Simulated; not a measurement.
# Single-point calculation, with input and output: Si2PH7SO

System: Si2PH7SO, multiplicity 5, SMILES O[SiH](S)P[SiH3].
Method: UKS PBE0-DH/aug-cc-pVDZ.

Some settings of this run were made unusual or wrong on purpose. The geometry comes from this level: PBE0-D4/def2-TZVP.

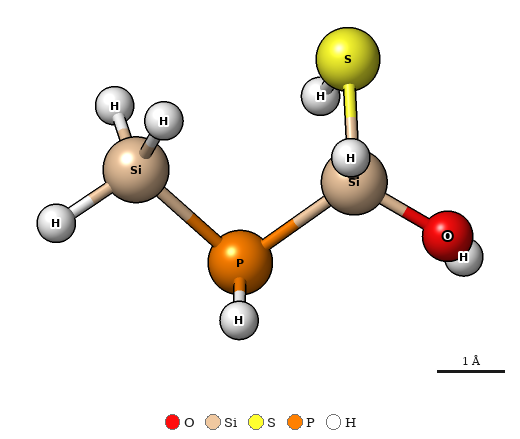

The structure (ball-and-stick view, seen at a tilt).

The input:
```yaml
crystal:
  periodic: [false, false, false]
  atoms:
    - {symbol: O, position_ang: [-0.741915, 2.440814, 1.175512]}
    - {symbol: Si, position_ang: [-0.202041, 0.915482, 0.899878]}
    - {symbol: S, position_ang: [-1.353642, -0.633132, 1.825686]}
    - {symbol: P, position_ang: [-0.206846, 0.448579, -1.290723]}
    - {symbol: Si, position_ang: [0.916190, -1.492576, -1.070701]}
    - {symbol: H, position_ang: [-1.610366, 2.678412, 0.845961]}
    - {symbol: H, position_ang: [1.119553, 0.866389, 1.560511]}
    - {symbol: H, position_ang: [-2.237643, -0.726173, 0.816905]}
    - {symbol: H, position_ang: [0.936796, 1.241727, -1.580052]}
    - {symbol: H, position_ang: [-0.081672, -2.579480, -0.920778]}
    - {symbol: H, position_ang: [1.843863, -1.510245, 0.090999]}
    - {symbol: H, position_ang: [1.694722, -1.704997, -2.319198]}
basis:
  gaussian: {orbitals: aug-cc-pVDZ}
magnetization: {spin_polarized: true, initial_magnetization: 4}
hamiltonian: {xc: {name: PBE0-DH}}
```

Machine: 4 threads of Arm Neoverse V1, 23 GiB of memory available, shared host.

Command:
```bash
dft run in.yaml --threads 4 --pin off --events-out ev --progress --plain --max-ram 10444MiB
```

Output:
```
Functional definition: PBE0-DH
  name "PBE0-DH"
  cite "Brémond & Adamo, J. Chem. Phys. 135, 024106 (2011) doi:10.1063/1.3604569"
  cite "Perdew, Burke & Ernzerhof, Phys. Rev. Lett. 77, 3865 (1996) doi:10.1103/PhysRevLett.77.3865"
  parameter a = 1/2
  parameter c = 1/8
  exchange = (1 - a)*pbe_x + a*exact_x
  correlation = (1 - c)*pbe_c + c*(mp2_os + mp2_ss)
1923 factors; integrals over basis functions are off by at most 9.6e-4 eV
mean field evaluation 1: about -38003.8208 eV, gradient 3.6e1 eV
mean field evaluation 2: about -38003.8210 eV, gradient 3.6e1 eV
mean field evaluation 4: about -38009.0447 eV, gradient 1.1e1 eV
mean field evaluation 8: about -38010.2231 eV, gradient 6.0e-1 eV
mean field evaluation 16: about -38010.4524 eV, gradient 4.2e-1 eV
mean field evaluation 32: about -38010.4195 eV, gradient 4.2e-1 eV
mean field evaluation 64: about -38010.2118 eV, gradient 8.5e-1 eV
mean field -38010.48928583 eV, -1396.8597168193 hartree, gradient 2.4e-6 eV, S^2 6.017593; 8 other end points of the search recorded, 0 dependent functions left out
21 core orbitals not correlated: weight in the atoms' cores, before any rotation towards them, 1.000 or more for the frozen orbitals, at most 0.000 for the correlated occupied ones
reference -38010.48932869 eV, -1396.8597183943 hartree; 18, 14 occupied and 155, 159 virtual orbitals, 1923 factors
second order -23.09323546 eV of doubles, -0.00000000 eV of singles
Total energy: -38013.37598312 eV, -1396.9658009880 hartree
```

What the run reported:

| quantity | value |
| --- | --- |
| outcome | converged |
| total energy | −38013.3760 eV |
| mean-field energy | −38010.4893 eV |
| ⟨S²⟩ | 6.018 |
| SCF solution under orbital rotations | stable |
| wall time | 45 s (CPU time 2.9 min) |
| peak memory | 1.3 GiB |

Diagnosis:

This input holds a deliberate fault: spin. The run converged all the same; its numbers are those of the faulty input and shouldn't be used.
